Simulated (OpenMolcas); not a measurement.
**A workflow on doublet SiO+**

Wanted: a single-point energy (UHF/STO-3G), then the energy (CASSCF(3,3)/STO-3G), then a single-point energy (CASPT2(3,3)/STO-3G), then a single-point energy (NEVPT2(3,3)/STO-3G), then the energy (MRCI(3,3)/STO-3G) of doublet SiO+. 

The calculation is run with OpenMolcas 26.06.

**Experimental background.**

The adiabatic ionisation energy of gaseous SiO is estimated as $11.59 \pm 0.01$ eV from 1+1 REMPI of a laser-ablated plume in a Paul trap, allowing for a lowering of the threshold by the trap field of at most about 17 meV [1]. An earlier photoelectron value, quoted in the same work, is $11.61 \pm 0.01$ eV [1]. The two agree within their uncertainties, though the photoelectron value is reported to disagree with an earlier fit to a Rydberg series [1].

The $A\,^1\Pi \leftarrow X\,^1\Sigma^+$ absorption of SiO in solid neon is a vibrational progression that starts at about 235 nm at 6 K [2] and extends to shorter wavelengths. A very weak progression from laser-vaporised $\mathrm{Mg_2SiO_4}$, also in neon, originates at 234 nm at 6.3 K [3]. In the gas, REMPI places the (5,0) band at 213.977 nm and the (6,0) band at 210.47 nm [1]. These are origins and single vibronic bands, not vertical excitation energies.

The Si–O stretching fundamental in solid neon lies at 1228 $\mathrm{cm^{-1}}$ at 6.3 K [3]; a second study, at 6.5 K, finds 1228.5 $\mathrm{cm^{-1}}$ in one experiment and 1228.0 $\mathrm{cm^{-1}}$ in the others [4]. Anharmonicity puts the harmonic wavenumber of the free molecule roughly 12 $\mathrm{cm^{-1}}$ above its fundamental.

Sources

[1] "IP determination and 1+1 REMPI spectrum of SiO at 210-220 nm with implications for SiO$^{+}$ ion trap loading" (2017, arXiv:1710.08905)
[2] "Formation of silicon oxide grains at low temperature" (2013, arXiv:1312.5517)
[3] "Cold condensation of dust in the ISM" (2015, arXiv:1502.00388)
[4] "Separate silicate and carbonaceous solids formed from mixed atomic and molecular species diffusing in neon ice" (2020, arXiv:2002.10728)

The runs below aren't set against these values.

**1. The molecule**

SiO+ has 2 atoms, charge +1, and is taken as a doublet. SMILES of the parent species: `O=[Si]`. Geometry: relaxed at PBE0-D4/def2-TZVP. That shape belongs to the parent species and isn't relaxed for this state.

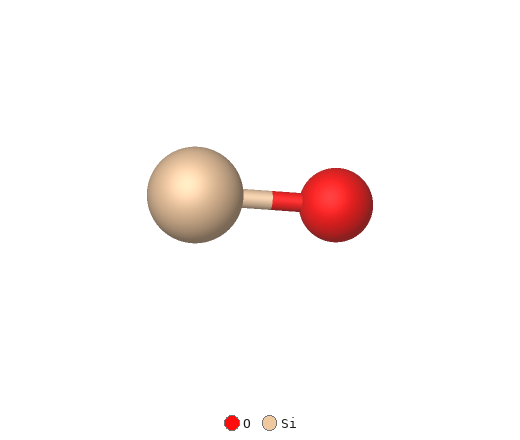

The structure, seen from a chosen angle (oxygen red, silicon light orange).

**2. The energy at UHF/STO-3G (run 1)**

File step1.input:

```
* OSi Hartree-Fock

&GATEWAY
 BasLib
 $CurrDir
 BasisSet
 O.STO-3G....
 O1 -0.640700 0.231500 -0.324000 angstrom
 End of Basis
 BasisSet
 Si.STO-3G....
 Si2 0.640700 -0.231500 0.324000 angstrom
 End of Basis

&SEWARD

&SCF
 UHF
 Charge
 1
 Spin
 2
 Scramble
 0.25
 PrOrbitals
 1 1
```

The basis set STO-3G is read from a file made from the Basis Set Exchange's data (not shown).

Launch:

```console
$ export MOLCAS_MEM=1860
$ pymolcas step1.input > step1.log
```

Output:

```text
--- Start Module: gateway ---
[...]
--- Stop Module: gateway /rc=_RC_ALL_IS_WELL_ ---
--- Start Module: seward ---
[...]
      Basis functions           14
--- Stop Module: seward /rc=_RC_ALL_IS_WELL_ ---
--- Start Module: scf ---
[...]
       Convergence after  43 Iterations
[...]
::    Total SCF energy                               -359.1797693657
[...]
      Total spin, S                                     0.5267160742
[...]
      Total electronic charge=   21.000000
      Total            charge=    1.000000
[...]
      Dipole Moment (debye):
      Origin of the operator (angstrom)=    0.1746   -0.0631    0.0883
                   X=  1.9838E+00               Y= -7.3088E-01               Z=  5.9675E-01           Total=  2.1968E+00
      Center of Charge (angstrom)
[...]
--- Stop Module: scf /rc=_RC_ALL_IS_WELL_ ---
[...]
```

Wall time 1.5 s (1 thread of Intel Xeon 6975P-C (Granite Rapids), shared host); peak memory 0.37 GiB.

**3. A single-point energy at CASSCF(3,3)/STO-3G (run 2)**

File step2.inp:

```
* OSi CASSCF
>>> EXPORT MOLCAS_PRINT=2

&GATEWAY
 BasLib = $CurrDir
 BasisSet
 O.STO-3G....
 O1 -0.640700 0.231500 -0.324000 angstrom
 End of Basis
 BasisSet
 Si.STO-3G....
 Si2 0.640700 -0.231500 0.324000 angstrom
 End of Basis

&SEWARD

&RASSCF
 FileOrb = $CurrDir/step1.UnaOrb
 Spin = 2
 Nactel = 3 0 0
 Inactive = 9
 Ras2 = 3
 OrbListing = Nothing
```

The basis set STO-3G is read from a file made from the Basis Set Exchange's data (not shown).

Launch:

```console
$ export MOLCAS_MEM=1860
$ pymolcas step2.inp > step2.log
```

Output:

```text
--- Start Module: gateway ---
[...]
--- Stop Module: gateway /rc=_RC_ALL_IS_WELL_ ---
--- Start Module: seward ---
[...]
      Basis functions           14
--- Stop Module: seward /rc=_RC_ALL_IS_WELL_ ---
--- Start Module: rasscf ---
[...]
      Number of active orbitals                  3
[...]
      Spin quantum number                      0.5
[...]
      Active orbitals                            3
[...]
      Number of CSFs                             8
[...]
      Number of root(s) required                 1
[...]
      Convergence after 26 iterations
[...]
      printout of CI-coefficients larger than  0.05 for root  1
      energy=    -359.192203
      conf/sym  111     Coeff  Weight
             1  2u0   0.98829 0.97672
             5  02u   0.05850 0.00342
             8  0u2   0.14068 0.01979
      Natural orbitals and occupation numbers for root  1
      sym 1:   1.953573   1.003353   0.043074
      ************************************************************************************************************************
      *                                                    Final results                                                     *
[...]
::    RASSCF root number  1 Total energy:   -359.19220302
[...]
      Total electronic charge=   21.000000
      Total            charge=    1.000000
[...]
      Dipole Moment (debye):
      Origin of the operator (angstrom)=    0.1746   -0.0631    0.0883
                   X=  1.9129E+00               Y= -6.9117E-01               Z=  9.6772E-01           Total=  2.2524E+00
      Center of Charge (angstrom)
[...]
--- Stop Module: rasscf /rc=_RC_ALL_IS_WELL_ ---
[...]
```

Run time: 1.3 s. Hardware: 1 thread of Intel Xeon 6975P-C (Granite Rapids), shared host; peak memory 0.37 GiB.

**4. A single-point energy at CASPT2(3,3)/STO-3G (run 3)**

File step3.input:

```
>>> EXPORT MOLCAS_PRINT=2

&GATEWAY
  BasLib = $CurrDir
  BasisSet
  O.STO-3G....
  O1 -0.640700 0.231500 -0.324000 angstrom
  End of Basis
  BasisSet
  Si.STO-3G....
  Si2 0.640700 -0.231500 0.324000 angstrom
  End of Basis

&SEWARD

&RASSCF
  FileOrb = $CurrDir/step2.RasOrb
  Spin = 2
  Nactel = 3 0 0
  Inactive = 9
  Ras2 = 3
  OrbListing = Nothing

&CASPT2
  Imaginary = 0.1
  Frozen = 6
```

The basis set STO-3G is read from a file made from the Basis Set Exchange's data (not shown).

Launch:

```console
$ export MOLCAS_MEM=1860
$ pymolcas step3.input > step3.log
```

Output:

```text
--- Start Module: gateway ---
[...]
--- Stop Module: gateway /rc=_RC_ALL_IS_WELL_ ---
[...]
      Basis functions           14
[...]
--- Start Module: rasscf ---
[...]
      Number of active orbitals                  3
[...]
      Spin quantum number                      0.5
[...]
      Active orbitals                            3
[...]
      Number of CSFs                             8
[...]
      Number of root(s) required                 1
[...]
      Convergence after  4 iterations
[...]
      printout of CI-coefficients larger than  0.05 for root  1
      energy=    -359.192203
      conf/sym  111     Coeff  Weight
             1  2u0   0.98829 0.97672
             5  02u   0.05850 0.00342
             8  0u2   0.14068 0.01979
      Natural orbitals and occupation numbers for root  1
      sym 1:   1.953576   1.003353   0.043071
      ************************************************************************************************************************
      *                                                    Final results                                                     *
[...]
::    RASSCF root number  1 Total energy:   -359.19220302
[...]
      Total electronic charge=   21.000000
      Total            charge=    1.000000
[...]
      Dipole Moment (debye):
      Origin of the operator (angstrom)=    0.1746   -0.0631    0.0883
                   X=  1.9130E+00               Y= -6.9121E-01               Z=  9.6779E-01           Total=  2.2526E+00
      Center of Charge (angstrom)
[...]
--- Stop Module: rasscf /rc=_RC_ALL_IS_WELL_ ---
--- Start Module: caspt2 ---
[...]
 ###    WARNING: User changed nr of frozen orbitals.                         ###
 ###############################################################################
[...]
      E2 (Variational):          -0.0489503276
      Total energy:            -359.2411533490
[...]
      Reference weight:           0.97011
[...]
::    CASPT2 Root  1     Total energy:   -359.24115335
[...]
--- Stop Module: caspt2 /rc=_RC_ALL_IS_WELL_ ---
[...]
```

Run time: 1.3 s. Hardware: 1 thread of Intel Xeon 6975P-C (Granite Rapids), shared host; peak memory 0.37 GiB.

**5. A single-point energy at NEVPT2(3,3)/STO-3G (run 4)**

File step4.input:

```
&GATEWAY
 BASLIB = $CurrDir
 BASISSET
 O.STO-3G....
 O1 -0.640700 0.231500 -0.324000 angstrom
 End of Basis
 BASISSET
 Si.STO-3G....
 Si2 0.640700 -0.231500 0.324000 angstrom
 End of Basis

&SEWARD

&RASSCF
 FILEORB = $CurrDir/step2.RasOrb
 SPIN = 2
 NACTEL = 3 0 0
 INACTIVE = 9
 RAS2 = 3
 ORBLISTING = Nothing

&CASPT2
 SC-NEVPT2
 FROZEN = 6
```

The basis set STO-3G is read from a file made from the Basis Set Exchange's data (not shown).

Launch:

```console
$ export MOLCAS_MEM=1860
$ pymolcas step4.input > step4.log
```

Output:

```text
--- Start Module: gateway ---
[...]
--- Stop Module: gateway /rc=_RC_ALL_IS_WELL_ ---
[...]
      Basis functions           14
[...]
--- Start Module: rasscf ---
[...]
      Number of active orbitals                  3
[...]
      Spin quantum number                      0.5
[...]
      Active orbitals                            3
[...]
      Number of CSFs                             8
[...]
      Number of root(s) required                 1
[...]
      Convergence after  4 iterations
[...]
      printout of CI-coefficients larger than  0.05 for root  1
      energy=    -359.192203
      conf/sym  111     Coeff  Weight
             1  2u0   0.98829 0.97672
             5  02u   0.05850 0.00342
             8  0u2   0.14068 0.01979
      Natural orbitals and occupation numbers for root  1
      sym 1:   1.953576   1.003353   0.043071
      ************************************************************************************************************************
      *                                                    Final results                                                     *
[...]
::    RASSCF root number  1 Total energy:   -359.19220302
[...]
      Total electronic charge=   21.000000
      Total            charge=    1.000000
[...]
      Dipole Moment (debye):
      Origin of the operator (angstrom)=    0.1746   -0.0631    0.0883
                   X=  1.9130E+00               Y= -6.9121E-01               Z=  9.6779E-01           Total=  2.2526E+00
      Center of Charge (angstrom)
[...]
--- Stop Module: rasscf /rc=_RC_ALL_IS_WELL_ ---
--- Start Module: caspt2 ---
[...]
 ###    WARNING: User changed nr of frozen orbitals.                         ###
 ###############################################################################
[...]
      E2 (Variational):          -0.0462376176
[...]
      E2 (Variational):          -0.0461148588
      Total energy:            -359.2383178802
[...]
      Reference weight:           0.97312
[...]
::    SC-NEVPT2 Root  1     Total energy:   -359.23831788
[...]
--- Stop Module: caspt2 /rc=_RC_ALL_IS_WELL_ ---
[...]
```

Run time: 1.1 s. Hardware: 1 thread of Intel Xeon 6975P-C (Granite Rapids), shared host; peak memory 0.37 GiB.

**6. The energy at MRCI(3,3)/STO-3G (run 5)**

File step5.input:

```
>>> EXPORT MOLCAS_PRINT=2

&gateway
 baslib = $CurrDir
 basisset
 O.STO-3G....
 O1 -0.640700 0.231500 -0.324000 angstrom
 End of Basis
 basisset
 Si.STO-3G....
 Si2 0.640700 -0.231500 0.324000 angstrom
 End of Basis

&seward

&rasscf
 fileorb = $CurrDir/step2.RasOrb
 spin = 2
 nactel = 3 0 0
 inactive = 9
 ras2 = 3
 orblisting = Nothing

&motra
 lumorb
 frozen = 6

&guga
 electrons = 9
 spin = 2
 inactive = 3
 active = 3
 ciall = 1

&mrci
 sdci
```

The basis set STO-3G is read from a file made from the Basis Set Exchange's data (not shown).

Launch:

```console
$ export MOLCAS_MEM=1860
$ pymolcas step5.input > step5.log
```

Output:

```text
--- Start Module: gateway ---
[...]
--- Stop Module: gateway /rc=_RC_ALL_IS_WELL_ ---
[...]
      Basis functions           14
[...]
      Number of active orbitals                  3
[...]
      Spin quantum number                      0.5
[...]
      Active orbitals                            3
[...]
      Number of CSFs                             8
[...]
      Number of root(s) required                 1
[...]
      Convergence after  4 iterations
[...]
      printout of CI-coefficients larger than  0.05 for root  1
      energy=    -359.192203
      conf/sym  111     Coeff  Weight
             1  2u0   0.98829 0.97672
             5  02u   0.05850 0.00342
             8  0u2   0.14068 0.01979
      Natural orbitals and occupation numbers for root  1
      sym 1:   1.953576   1.003353   0.043071
      ************************************************************************************************************************
      *                                                    Final results                                                     *
[...]
::    RASSCF root number  1 Total energy:   -359.19220302
[...]
      Dipole Moment (debye):
      Origin of the operator (angstrom)=    0.1746   -0.0631    0.0883
                   X=  1.9130E+00               Y= -6.9121E-01               Z=  9.6779E-01           Total=  2.2526E+00
      Center of Charge (angstrom)
[...]
      *** WARNING: Default frozen orbitals is overwritten by user input.
      *** Default values:   3
[...]
--- Start Module: guga ---
[...]
--- Stop Module: guga /rc=_RC_ALL_IS_WELL_ ---
--- Start Module: mrci ---
[...]
       (But an ACPF correction will be computed)
       USE THE DEFAULT ACPF G-VALUE GFAC=  0.22222222222222221
[...]
                      CI ENERGY:  -359.25261003
[...]
                ACPF CORRECTION:    -0.00294068
[...]
      Total electronic charge=   21.000000
      Total            charge=    1.000000
[...]
     ACPF CORRECTION:     -0.00294068
[...]
  CI State   1     Total energy:   -359.25261003     QDav:     -0.00383420     QACPF:     -0.00294068
[...]
--- Stop Module: mrci /rc=_RC_ALL_IS_WELL_ ---
[...]
```

It took 1.2 s on 1 thread of Intel Xeon 6975P-C (Granite Rapids), shared host; peak memory 0.37 GiB.

**7. Outcome**

| quantity | value |
| --- | --- |
| run 1, UHF/STO-3G: total energy | -359.17977 Eh |
| run 1, UHF/STO-3G: HOMO energy (highest over α and β) | -17.95 eV |
| run 1, UHF/STO-3G: LUMO energy (lowest over α and β) | -5.76 eV |
| run 1, UHF/STO-3G: ⟨S²⟩ | 0.804 |
| run 2, CASSCF(3,3)/STO-3G: total energy | -359.19220 Eh |
| run 3, CASPT2(3,3)/STO-3G: total energy | -359.24115 Eh |
| run 4, NEVPT2(3,3)/STO-3G: total energy | -359.23832 Eh |
| run 5, MRCI(3,3)/STO-3G: total energy | -359.25261 Eh |
